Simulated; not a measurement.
# SiC (F-43m): Br_C, q = −1, part 2 of 2

One charge state (−1) of a substitutional impurity in SiC (F-43m), run in a cell of 54 host atoms with 1 C taken out and 1 Br put in.

Plane-wave PAW DFT, r2SCAN; relaxation and single points of a defect supercell at fixed charge in a uniform background.

So far. Step 2 (Relaxation, r2SCAN): Among the atoms that came to bonding distance: Si33–Si3 2.50 Å (from 3.08); Si33–Si19 2.50 Å (from 3.08); Si33–Si21 2.55 Å (from 3.08).

## 3. Single point

Level of this step: plane-wave PAW DFT, r2SCAN; single point of a charged defect supercell on the structure relaxed with r2SCAN; PAW set soft_1.

This run also reports how far each state near the gap is spread.

qm1.point/input.yaml reads:

```yaml
crystal:
  checkpoint: "../qm1.relax.run"
  host: checkpoint
total_charge: -1
basis:
  ecutwfc: 500
  xc_grid: 2
hamiltonian:
  xc: r2scan
  pseudopotentials: { kind: paw, paw: { folder: soft_1 } }
kpoints:
  mp_grid: { grid: [2, 2, 2], shift: [0.5, 0.5, 0.5] }
scf:
  occupations: { method: fixed }
  max_iter: 60
output:
  forces: true
  eigenvalues: true
  charged_corrections:
    epsilon: 7.06
    static_epsilon: 10.43
    defect_position: [0.416667, 0.416667, 0.416667]
  eigenstates: { localisation: true }
  populations: true
  band_densities: [{ bands: [v1, v1] }, { bands: [c1, c1] }]
  write_density: true
  write_potential: true
  volumetric_format: npy
checkpoint:
  read: "../qm1.relax.run"
  write: "../qm1.point.run"
  compress: false
  write_wavefunctions: false
  write_every: 100000
```

Command:

```
$ dft run input.yaml --threads 4 --pin off --max-ram 7536MiB --backend cpu --events-out ev --progress --plain --runs-dir out
```

Numbers of over 12 decimals in the logs are rounded to 6 here.

The program printed:

```text
[...]
crystal.checkpoint: the structure is that of <dir>, a `relax` run, at its step 13: its result, under r2scan at a charge of -1 e; 54 atoms read, 0 with a starting moment; crystal.structure_sha256 for this input is
[...]
Crystal: 54 atoms, lattice volume = 558.142 Å³
Basis set: ecut = 500 eV, 14163 PW (Γ), exchange–correlation on 144×144×144 points (8 copies of the dense FFT grid, shifted against one another)
Bands: 164, of which v1, the nominal top of the filled ones, is band 110 counted from 1 (109 counted from 0)
Symmetry: 1 space group operations
[...]
k-points: 4 of 8 (time reversal used)
[...]
SCF iter   1: F=—  HF=-26587.500257 eV  |F-HF|=—  |Δ(HF+E_count)|=         —  Δρ=1.99e-6  dr2=1.92e-8  dr2_τ=7.18e-10  ethr=2.76e-11  ⟨swp⟩=3.0  Hψ=1532  notcnv=0
[...]
SCF iter   2: F=-26587.500257 eV  HF=-26587.500257 eV  |F-HF|=4.65e-9  |Δ(HF+E_count)|=   7.65e-9  Δρ=1.27e-6  dr2=7.46e-9  dr2_τ=1.22e-10  ethr=8.74e-12  ⟨swp⟩=8.0  Hψ=3454  notcnv=0
SCF 1 converged in 2 iterations: F = -26587.500257 eV  dr2 = 7.46e-9
[...]
SCF converged after 2 iterations
Free energy (F): -26587.500257 eV
[...]
Internal energy: -26587.500257 eV  (E = F + TS)
E sigma→0 (E₀):  -26587.500257 eV
Fermi energy:    11.923248 eV
[...]
--- Forces (eV/Å), atoms counted from 1 ---
  atom   1  Si     0.00479313    -0.00022376     0.00149001
  atom   2  C      0.00319593    -0.00804327     0.00040279
  [... 9 atoms left out ...]
  atom  12  C     -0.00439539    -0.00108968     0.00434284
  [... 9 atoms left out ...]
  atom  22  C     -0.00252569     0.00041156    -0.00127121
  [... 3 atoms left out ...]
  atom  26  C      0.00078040     0.00371648    -0.00059115
  atom  27  Si     0.00417820    -0.00034865     0.00393844
  atom  28  Br    -0.00194623     0.00258461    -0.00441000
  atom  29  Si     0.00163676     0.00329465    -0.00175326
  [... 2 atoms left out ...]
  atom  32  C     -0.00569944    -0.00028052     0.00256037
  atom  33  Si     0.00788091     0.00339307     0.00532042
  [... 10 atoms left out ...]
  atom  44  C      0.00320968    -0.00055413    -0.00369271
  atom  45  Si     0.00526962    -0.00330180    -0.00573153
  [... 9 atoms left out ...]
  max |Σ_I F_I| component: 2.52e-3 eV/Å
--- Charged-cell corrections in eV (Makov–Payne, q = -1.000 e, ε = 7.060 of the electrons, 10.430 with the ions) ---
[...]
E_corr1          = +0.357746  (monopole, q²α_M/2εL)
  F Makov-Payne    = n/a  (the rows are of the electrons' constant alone; dft place-levels tells what screens the charge)
[...]
--- Band table (eV) ---
[...]
[... further k-points left out ...]
--- Löwdin populations: 54 sites ---
  site symbol       q [e]
     0     Si      2.9661
     1      C      4.9909
  [... 9 atoms left out ...]
    11      C      4.9901
  [... 9 atoms left out ...]
    21      C      5.0061
  [... 3 atoms left out ...]
    25      C      5.0060
    26     Si      3.2451
    27     Br      6.7598
    28     Si      3.0120
  [... 2 atoms left out ...]
    31      C      5.0026
    32     Si      3.2226
  [... 10 atoms left out ...]
    43      C      4.9901
    44     Si      3.0120
  [... 9 atoms left out ...]
  spilling = 0.012119 (of n_electrons = 220.000000)
--- Band densities, each state counted as filled ---
  window                                       electrons  max residual (eV)  cut levels
  bands: [v1, v1]                               2.000000             1.3e-9           0
  bands: [c1, c1]                               2.000000             2.9e-5           0
```

Wall time 13 s (4 threads of Intel Xeon Platinum 8375C at 2.90GHz (Ice Lake), shared host); peak memory 2.5 GiB.

States next to the filling edge at the first k-point, on the run's own zero (eigenstates.tsv). The participation number counts the atoms that a state is spread over, of 54; bands count from 0.

```csv
spin,band,energy (eV),occupation,participation,largest share on,share
both,104,8.995,2.00,32.6,C24,0.06
both,105,9.030,2.00,30.9,C34,0.08
both,106,9.445,2.00,37.9,C34,0.05
both,107,9.447,2.00,38.6,C34,0.04
both,108,11.041,2.00,24.2,Si27,0.11
both,109,11.543,2.00,22.9,Si33,0.12
both,110,12.315,0.00,39.9,Si45,0.06
both,111,12.414,0.00,30.9,Si29,0.09
both,112,12.952,0.00,45.1,Si13,0.04
both,113,13.084,0.00,41.9,Br28,0.05
both,114,13.158,0.00,46.9,Si1,0.04
```

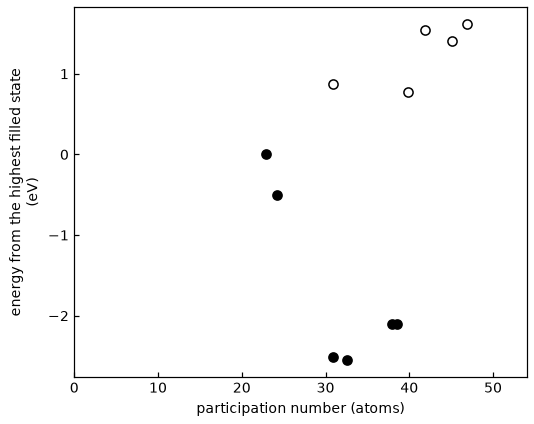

States next to the filling edge at the first k-point: energy against spread. Filled marks are occupied, open marks empty.

Under r2SCAN at the first k-point of a 2×2×2 shifted mesh, the highest filled state is spread over 23 of 54 atoms, and the lowest empty one, 0.77 eV above it, is spread over 40 of 54 atoms.

Valence electrons by atom (Löwdin), nearest atoms first, with the excess over far atoms of the same element, which can also hold differences between inequivalent host sites (the log counts sites from 0):

```csv
atom,distance from the centre (Å),electrons,excess
Br28,0.06,6.760,-
Si45,2.24,3.012,0.038
Si29,2.25,3.012,0.038
Si33,2.56,3.223,0.249
Si27,2.58,3.245,0.271
C44,3.09,4.990,0.000
C12,3.10,4.990,0.000
C26,3.11,5.006,0.015
```

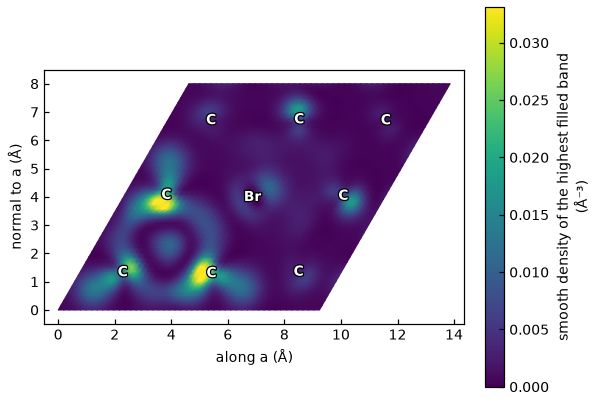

Smooth density of the highest filled band in the ac plane at fractional y = 0.417, through the centre, with atoms of C and Br within 0.45 Å of it.

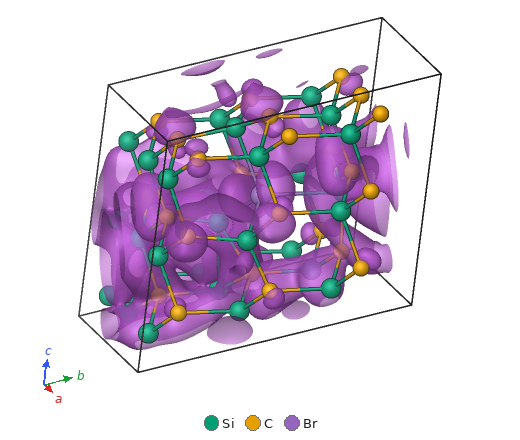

Surface of smooth density of the highest filled band = 0.0042 Å⁻³, which holds about 70 % of the integral of its size.

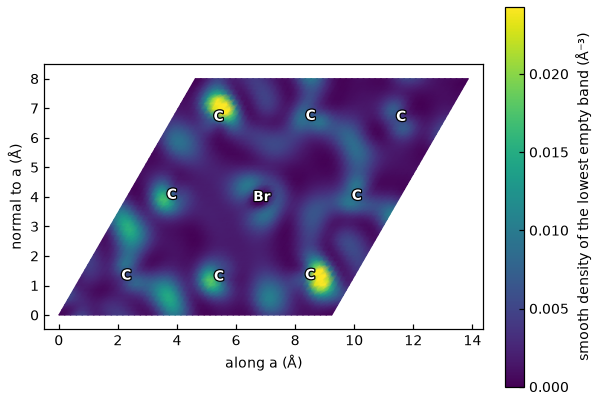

Smooth density of the lowest empty band in the ac plane at fractional y = 0.417, through the centre, with atoms of C and Br within 0.45 Å of it.

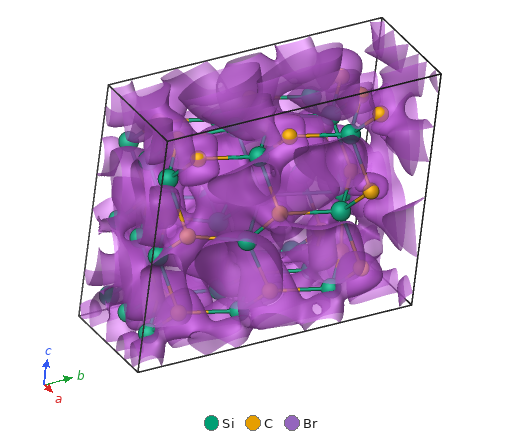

Surface of smooth density of the lowest empty band = 0.0034 Å⁻³, which holds about 70 % of the integral of its size.

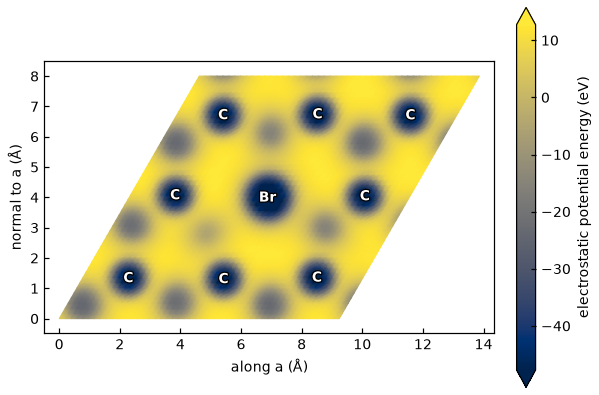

Electrostatic potential energy in the ac plane at fractional y = 0.417, through the centre, with atoms of C and Br within 0.45 Å of it. With pseudopotentials it is smooth inside the atoms' cores, unlike the true potential.

From the caveats of place-levels on the r2SCAN run of this state at a 2×2×2 shifted mesh, each cut to its opening words:

- charge −1: it parts from the run at its places by a charge that spreads by about 2.2 Å along one vector (1.3 Å or more is wide), by its potential at epsilon 7.06, taken [...]
- charge −1: a band-filling correction moves a carrier to the host's band edge, which changes its energy by -0.684 eV

## 4. What came out

| Property | Result |
| --- | --- |
| charge | −1 |
| total moment | none, the run has no spin polarisation |
| energy gained in the first finished relaxation of this state as set up | 12.48 eV, from the randomly displaced start |
| largest displacement from the ideal sites | 0.70 Å |
| neighbours of Br28 | Si 2.28, Si 2.28, Si 2.52, Si 2.55, C 3.06, C 3.06, C 3.07, C 3.07, C 3.09, C 3.10, C 3.12, C 3.12 Å |
| move of Br28 off its site | 0.06 Å |
| highest filled state at the first k-point | spread over 23 of 54 atoms |
| lowest empty state at the first k-point | 0.77 eV above it, spread over 40 of 54 atoms |

In words: At charge −1 the cell relaxes by 12.48 eV from its start (a figure that depends in part on that start) in its first finished relaxation; after the last one (r2SCAN) atoms stand up to 0.70 Å from the ideal sites; at the first k-point the highest filled state is spread over 23 of 54 atoms and the lowest empty one lies 0.77 eV above it. place-levels (r2SCAN) holds charge −1 at 0 μB (lowest) and 2 μB (0.12 eV over the lowest), and puts (0/−1) at 1.94 eV (with band filling) (no change of the lowest state) above the valence top, with a gap of 1.71 eV. The energy fell by 12.475 eV from the randomly displaced start; against the sites as typed, Si27 ends farthest off, by 0.70 Å, once the mean shift is taken out. Against a neutral run at the same places, place-levels reads the difference in charge as wide (2.20 Å where it is widest against the cell, wide from 1.31 Å); the carrier so read can be that of either run. Under r2SCAN at a 2×2×2 shifted mesh, the place-levels run that reads this state adds a band-filling term of -0.68 eV, which it does where it finds carriers beyond a band edge of the host. Limits: r2SCAN makes the gap too small and tends to spread out bound carriers.

[Logs are printed without paths, hosts, clocks, repeated set-up lines and the standing remarks that a program may print on its own settings, such as how far it seeks lower states.]

[Hosts, paths, dates, database ids (printed as entryN), source tags and the programs' standing remarks are cut or masked in the printed files.]

[A defect's name tells the site on which it was built; relaxed atoms can leave that site.]

[For some hosts the program warned that the k-mesh of the response run may be too coarse for force constants and the static dielectric constant; such warnings are not shown here.]
